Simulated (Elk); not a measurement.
# TlBr: what the settings do to the optical spectrum

Settings are changed, step by step, from a base run on TlBr.

Program: Elk 11.2.3 (patched build). Level of theory: DFT, LDA, all-electron APW+lo, Dirac cores, scalar-relativistic bands, independent-particle optical response without local fields. Results are calculated unless marked as measured.

### Step 1. Starting point

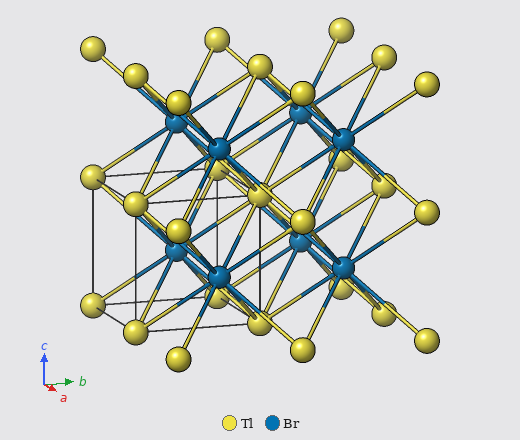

The starting structure, seen slightly off an axis (thallium yellow, bromine blue). 2×2×2 cells are drawn. Some periodic images of atoms are drawn too.

### Step 2. Independent particles

With the density converged, the vertical transitions are summed over the zone.

File elk.in:

```
tasks
  121

optcomp
  1 1

xctype
  3

nempty
  12

lorbcnd
  .true.

rgkmax
  7.0

swidth
  0.0055124

wplot
  400 100 0
  0.0 0.58799

sppath
  './'

avec
  7.521109976011 0.000000000000 0.000000000000
  0.000000000000 7.521109976011 0.000000000000
  0.000000000000 0.000000000000 7.521109976011

atoms
  2
  'Tl.in'
  1
  0.000000000000 0.000000000000 0.000000000000   0.000 0.000 0.000
  'Br.in'
  1
  0.500000000000 0.500000000000 0.500000000000   0.000 0.000 0.000

ngridk
  8 8 8
```

Started as:

```console
$ OMP_NUM_THREADS=4 elk
```

Log:

```text
┌─────────────────────────────────┐
│ Elk code version 11.2.3 started │
└─────────────────────────────────┘

┌────────────────────┐
│ Current task : 121 │
└────────────────────┘

Info(dielectric):
 dielectric tensor written to EPSILON_ij.OUT
 optical conductivity written to SIGMA_ij.OUT
 for components
  i = 1, j = 1

┌──────────────────┐
│ Elk code stopped │
└──────────────────┘
```

Elapsed: 1.1 s, on 4 threads of Arm Neoverse V1, shared host; peak memory 0.03 GiB.

Numbers from this step:

```
electronic dielectric constant ε∞, mean over x, y and z (by symmetry where fewer were run) : 6.953
main peak of Im epsilon, first axis                                                        : 4.699 eV
```

Values under the direct gap are tails of Lorentzian lines. Table of Im ε, E ∥ x by photon energy; read off at these points:

| photon energy (eV) | Im ε, E ∥ x |
| --- | --- |
| 0.0 | 0 |
| 1.0 | 0.137 |
| 2.0 | 0.593 |
| 3.0 | 5.07 |
| 4.0 | 9.32 |
| 4.7 | 12.8 |
| 5.0 | 8.94 |
| 6.0 | 4.91 |
| 7.0 | 3.78 |
| 8.0 | 1.93 |
| 8.3 | 3.38 |
| 9.0 | 3.01 |
| 10.0 | 2.22 |
| 11.0 | 1.47 |
| 12.0 | 1.49 |
| 13.0 | 1.60 |
| 14.0 | 1.15 |
| 15.0 | 1.08 |

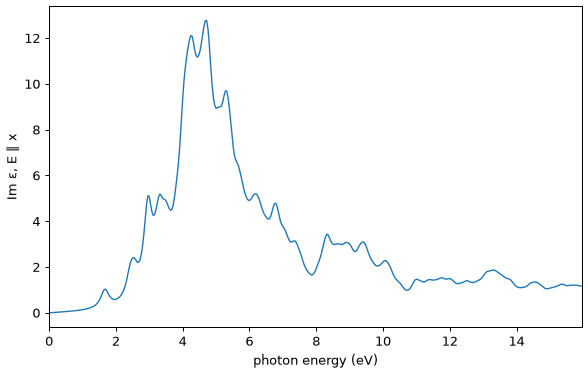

Im ε, E ∥ x against photon energy.

### Step 3. RPA with local fields

Local fields let the induced charge screen the field inside the cell, which as a rule lowers ε, most along directions where the density is uneven.

This step: DFT, LDA, all-electron APW+lo, Dirac cores, scalar-relativistic bands, RPA, optical limit (Elk 11.2.3 (patched build)).

Changes to elk.in since step 2:

```diff
@@ -1,3 +1,9 @@
 tasks
-  121
+  320
+
+fxctype
+  1
+
+gmaxrf
+  2.0
```

Started as:

```console
$ OMP_NUM_THREADS=4 elk
```

Log:

```text
┌─────────────────────────────────┐
│ Elk code version 11.2.3 started │
└─────────────────────────────────┘

┌────────────────────┐
│ Current task : 320 │
└────────────────────┘

Info(tddftlr):
 Dielectric tensor written to EPSILON_TDDFT_ij.OUT
 Inverse written to EPSINV_TDDFT_ij.OUT
 Macroscopic part written to EPSM_TDDFT_ij.OUT
 for components
  i = 1, j = 1

 Faraday angle parameters Δδ and Δβ written to FARADAY.OUT
 MOKE Kerr angle written to KERR_TDDFT.OUT
 Magnetic linear dichroism (MLD) spectrum written to MLD.OUT

 Note that the q-vector is zero and therefore the head of the
 tensor is a 3 × 3 matrix and the wings are 3 × ngrf matrices

┌──────────────────┐
│ Elk code stopped │
└──────────────────┘
```

It took 2.8 min on 4 threads; peak memory 0.11 GiB; 11 min of CPU time.

Read-outs, printed or worked out from the files:

```
electronic dielectric constant ε∞, mean over x, y and z (by symmetry where fewer were run) : 6.045
main peak of Im epsilon, first axis                                                        : 4.724 eV
```

The runs together. Im ε against photon energy; read off at these points:

| photon energy (eV) | base run | RPA with local fields |
| --- | --- | --- |
| 0.0 | 0 | - |
| 1.0 | 0.137 | 0.120 |
| 2.0 | 0.593 | 0.531 |
| 3.0 | 5.07 | 4.55 |
| 4.0 | 9.32 | 7.48 |
| 4.7 | 12.8 | 10.5 |
| 5.0 | 8.94 | 7.55 |
| 6.0 | 4.91 | 4.10 |
| 7.0 | 3.78 | 3.33 |
| 8.0 | 1.93 | 1.18 |
| 8.3 | 3.38 | 1.86 |
| 9.0 | 3.01 | 2.18 |
| 10.0 | 2.22 | 1.73 |
| 11.0 | 1.47 | 1.15 |
| 12.0 | 1.49 | 1.09 |
| 13.0 | 1.60 | 1.04 |
| 14.0 | 1.15 | 1.11 |
| 15.0 | 1.08 | 0.891 |

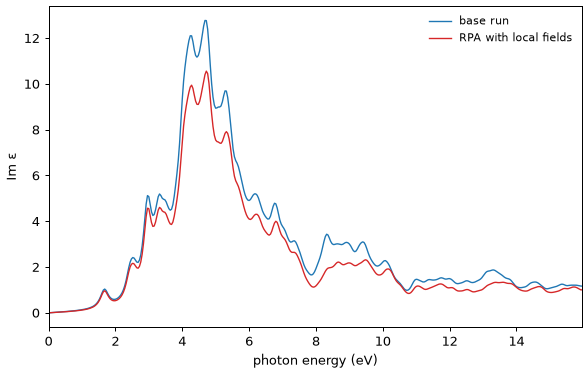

Im ε against photon energy.

ε∞ goes from 6.95 to 6.04 and the main peak goes from 4.70 to 4.72 eV, at 152 times the base run's time.

### Step 4. Bootstrap kernel

A long-range kernel whose strength is iterated with ε.

This step: DFT, LDA, all-electron APW+lo, Dirac cores, scalar-relativistic bands, linear-response TDDFT with the bootstrap kernel, optical limit (Elk 11.2.3 (patched build)).

Changes to elk.in since step 3:

```diff
@@ -4,3 +4,3 @@
 fxctype
-  1
+  210
```

Started as:

```console
$ OMP_NUM_THREADS=4 elk
```

Log:

```text
┌─────────────────────────────────┐
│ Elk code version 11.2.3 started │
└─────────────────────────────────┘

┌────────────────────┐
│ Current task : 320 │
└────────────────────┘
Info(tddftlr): done 10 bootstrap iterations
 head of matrix v⁻¹⸍² f_xc v⁻¹⸍² :   0.1246578226
  multiplied by -4π gives α :   -1.566496398

Info(tddftlr):
 Dielectric tensor written to EPSILON_TDDFT_ij.OUT
 Inverse written to EPSINV_TDDFT_ij.OUT
 Macroscopic part written to EPSM_TDDFT_ij.OUT
 for components
  i = 1, j = 1

 Faraday angle parameters Δδ and Δβ written to FARADAY.OUT
 MOKE Kerr angle written to KERR_TDDFT.OUT
 Magnetic linear dichroism (MLD) spectrum written to MLD.OUT

 Note that the q-vector is zero and therefore the head of the
 tensor is a 3 × 3 matrix and the wings are 3 × ngrf matrices

┌──────────────────┐
│ Elk code stopped │
└──────────────────┘
```

It took 2.8 min on 4 threads; peak memory 0.11 GiB; 11 min of CPU time.

This step gave:

```
electronic dielectric constant ε∞, mean over x, y and z (by symmetry where fewer were run) : 6.663
main peak of Im epsilon, first axis                                                        : 4.179 eV
```

The runs together. The Im ε by photon energy; read off at these points:

| photon energy (eV) | RPA with local fields | bootstrap kernel |
| --- | --- | --- |
| 1.0 | 0.120 | 0.155 |
| 2.0 | 0.531 | 0.714 |
| 3.0 | 4.55 | 6.20 |
| 4.0 | 7.48 | 10.8 |
| 4.2 | 9.64 | 12.0 |
| 4.7 | 10.5 | 10.6 |
| 5.0 | 7.55 | 7.11 |
| 6.0 | 4.10 | 3.75 |
| 7.0 | 3.33 | 3.04 |
| 8.0 | 1.18 | 1.16 |
| 9.0 | 2.18 | 2.16 |
| 9.5 | 2.31 | 2.26 |
| 10.0 | 1.73 | 1.68 |
| 11.0 | 1.15 | 1.14 |
| 12.0 | 1.09 | 1.07 |
| 13.0 | 1.04 | 1.05 |
| 14.0 | 1.11 | 1.09 |
| 15.0 | 0.891 | 0.884 |

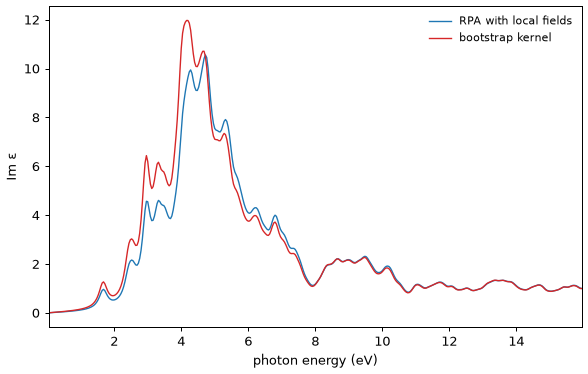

Im ε, plotted against photon energy.

Against “RPA with local fields”: ε∞ goes from 6.04 to 6.66 and the main peak goes from 4.72 to 4.18 eV, at about the same cost.

### Step 5. Functional PBE

Another local or semilocal functional on the same cell shows how much of the result is the choice of functional.

This step: DFT, PBE, all-electron APW+lo, Dirac cores, scalar-relativistic bands, independent-particle optical response without local fields (Elk 11.2.3 (patched build)).

Changes to elk.in since step 4:

```diff
@@ -1,9 +1,3 @@
 tasks
-  320
-
-fxctype
-  210
-
-gmaxrf
-  2.0
+  121
 
@@ -13,3 +7,3 @@
 xctype
-  3
+  20
```

Started as:

```console
$ OMP_NUM_THREADS=4 elk
```

Log:

```text
┌─────────────────────────────────┐
│ Elk code version 11.2.3 started │
└─────────────────────────────────┘

Info(readinput): the functional depends on the density's gradient
 muffin-tin radial points multiplied by    2.00000
 (not where nrmtscf is given)

┌────────────────────┐
│ Current task : 121 │
└────────────────────┘

Info(dielectric):
 dielectric tensor written to EPSILON_ij.OUT
 optical conductivity written to SIGMA_ij.OUT
 for components
  i = 1, j = 1

┌──────────────────┐
│ Elk code stopped │
└──────────────────┘
```

Wall time 1.3 s (4 threads); peak memory 0.04 GiB; 5.5 s of CPU time.

Numbers from this step:

| Property | Result |
| --- | --- |
| electronic dielectric constant ε∞, mean over x, y and z (by symmetry where fewer were run) | 6.494 |
| main peak of Im epsilon, first axis | 4.834 eV |

The runs together. Table of Im ε by photon energy; read off at these points:

| photon energy (eV) | base run | functional PBE |
| --- | --- | --- |
| 0.0 | 0 | 0 |
| 1.0 | 0.137 | 0.0988 |
| 2.0 | 0.593 | 0.642 |
| 3.0 | 5.07 | 2.94 |
| 4.0 | 9.32 | 5.67 |
| 4.7 | 12.8 | 11.4 |
| 4.8 | 11.7 | 12.5 |
| 5.0 | 8.94 | 10.0 |
| 6.0 | 4.91 | 5.11 |
| 7.0 | 3.78 | 4.24 |
| 8.0 | 1.93 | 1.71 |
| 8.3 | 3.38 | 2.68 |
| 9.0 | 3.01 | 3.04 |
| 10.0 | 2.22 | 2.16 |
| 11.0 | 1.47 | 1.21 |
| 12.0 | 1.49 | 1.52 |
| 13.0 | 1.60 | 1.38 |
| 14.0 | 1.15 | 1.42 |
| 15.0 | 1.08 | 1.14 |

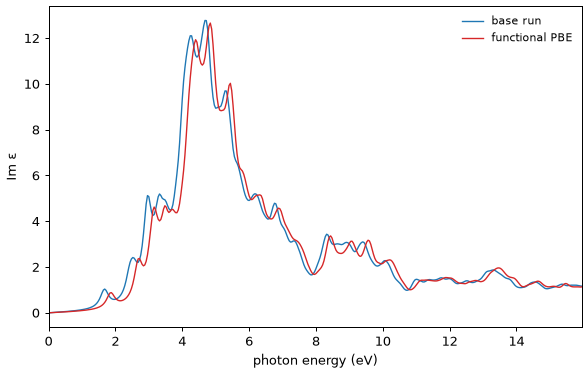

Im ε against photon energy.

ε∞ goes from 6.95 to 6.49 and the main peak goes from 4.70 to 4.83 eV, at about the same cost.

### Step 6. Spin-orbit coupling, TB-mBJ

Spin-orbit coupling splits p, d and f bands, most on heavy atoms, and doubles the states to solve for.

This step: DFT, mBJ, all-electron APW+lo, Dirac cores, scalar-relativistic bands with second-variational spin-orbit coupling, independent-particle optical response without local fields (Elk 11.2.3 (patched build)).

Changes to elk.in since step 5:

```diff
@@ -7,3 +7,6 @@
 xctype
-  20
+  100 208 12
+
+metagga
+  .true.
 
@@ -17,2 +20,8 @@
   7.0
+
+spinorb
+  .true.
+
+cmagz
+  .true.
```

Started as:

```console
$ OMP_NUM_THREADS=4 elk
```

Log:

```text
┌─────────────────────────────────┐
│ Elk code version 11.2.3 started │
└─────────────────────────────────┘

Info(readinput): parameters set by metagga option
 lmaxi : 2
 gmaxvr :    16.00000000
 nrmtscf :    3.000000000
 msmgmt : 4
 epspot :    1000000.000
 epsengy :   0.1000000000E-05
 rminall :   0.1000000000E-04

┌────────────────────┐
│ Current task : 121 │
└────────────────────┘

Warning(chksvso): spin-orbit splittings by the second variation are low [figures from our tests cut]: local-orbitals by j (lorbdm 7 and 8, zora) mend levels alone

Info(dielectric):
 dielectric tensor written to EPSILON_ij.OUT
 optical conductivity written to SIGMA_ij.OUT
 for components
  i = 1, j = 1

┌──────────────────┐
│ Elk code stopped │
└──────────────────┘
```

Wall time 3.8 s (4 threads); peak memory 0.06 GiB; 15 s of CPU time.

Read-outs, printed or worked out from the files:

```
electronic dielectric constant ε∞, mean over x, y and z (by symmetry where fewer were run) : 4.983
main peak of Im epsilon, first axis                                                        : 5.150 eV
```

TB-mBJ gaps from this build of Elk lie 0.1 to 0.25 eV off published all-electron values in test cases.

The Im ε has structure finer than the step of the table below, so its rows give means over 1 eV, whole bins alone (the curve runs from 0 to 16.0 eV). Peaks (eV: height): base run 4.7: 12.8, 8.3: 3.43; spin-orbit coupling, TB-mBJ 5.2: 10.3, 6.2: 8.66.

The runs together. The Im ε by photon energy; means over each step:

| photon energy (eV) | base run | spin-orbit coupling, TB-mBJ |
| --- | --- | --- |
| 1 | 0.176 | 0.0390 |
| 2 | 1.01 | 0.124 |
| 3 | 3.96 | 0.615 |
| 4 | 8.52 | 2.49 |
| 5 | 10.2 | 7.35 |
| 6 | 5.39 | 7.33 |
| 7 | 3.77 | 4.48 |
| 8 | 2.42 | 3.59 |
| 9 | 2.96 | 2.58 |
| 10 | 2.06 | 2.60 |
| 11 | 1.29 | 1.73 |
| 12 | 1.42 | 1.46 |
| 13 | 1.60 | 1.39 |
| 14 | 1.32 | 1.61 |
| 15 | 1.18 | 1.34 |

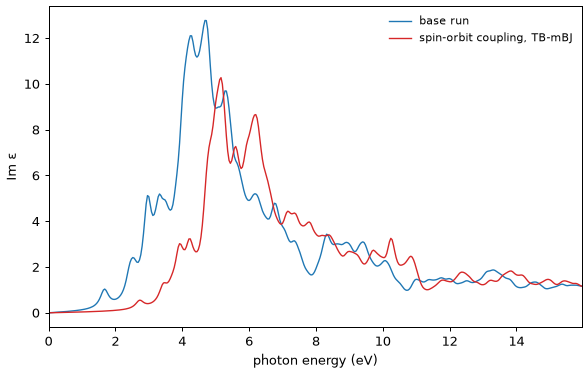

Im ε against photon energy.

ε∞ goes from 6.95 to 4.98 and the main peak goes from 4.70 to 5.15 eV, at 3.5 times the base run's time.

### Step 7. Runs side by side

Times are for 4 threads of Arm Neoverse V1, shared host. The runs compared:

| no. | run | electronic dielectric constant ε∞, mean over x, y and z (by symmetry where fewer were run) | main peak of Im epsilon, first axis (eV) | time | memory (GiB) |
| --- | --- | --- | --- | --- | --- |
| 1 | independent particles | 6.953 | 4.699 | 1.1 s | 0.03 |
| 2 | RPA with local fields | 6.045 | 4.724 | 2.8 min | 0.11 |
| 3 | bootstrap kernel | 6.663 | 4.179 | 2.8 min | 0.11 |
| 4 | functional PBE | 6.494 | 4.834 | 1.3 s | 0.04 |
| 5 | spin-orbit coupling, TB-mBJ | 4.983 | 5.150 | 3.8 s | 0.06 |

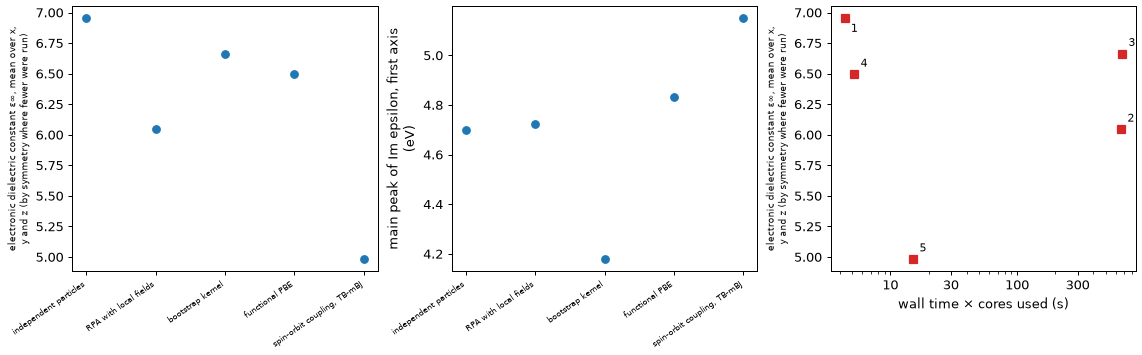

The series as plots; the last panel sets the first result against cost, with the runs numbered as in the table.

### Step 8. Summary of results

```yaml
electronic_dielectric_constant_eps_infinity_mean_over_x_y_and_z_by_symmetry_where_fewer_were_run_independent_particles: 6.95
main_peak_of_im_epsilon_first_axis: 4.70 eV
```

What this shows: ε∞ moves most in “spin-orbit coupling, TB-mBJ” (-28 %), “RPA with local fields” (-13 %) and “functional PBE” (-7 %). Distinct maxima of Im ε, read by a parabola through the highest points, lie at 3.33 eV (5.2), 4.26 eV (12), 4.70 eV (13) and 5.30 eV (9.7). Across the runs of step 7 the electronic dielectric constant ε∞, mean over x, y and z (by symmetry where fewer were run) runs from 4.98 (spin-orbit coupling, TB-mBJ) to 6.95 (independent particles), while the wall time spans a factor of 154. In the base spectrum excitons and phonon-assisted transitions are missing, and so are local fields; LDA gaps are as a rule too small, which pulls the onset down and ε∞ up, while the missing spin-orbit coupling works the other way with such heavy atoms. Long-range and bootstrap kernels model the attraction of electron and hole only roughly. Spin-orbit coupling is left out of the base run although heavy atoms are present. The sum runs over mesh points, so small or evenly spaced maxima can still be ripples of the mesh.

[Machine, clock and banner lines and Python warnings are left out of the logs.]

[Logs are printed without paths, hosts, clocks, repeated set-up lines and the standing remarks that a program may print on its own settings, such as how far it seeks lower states.]

[Hosts, paths, dates, database ids (printed as entryN), source tags and the programs' standing remarks are cut or masked in the printed files.]
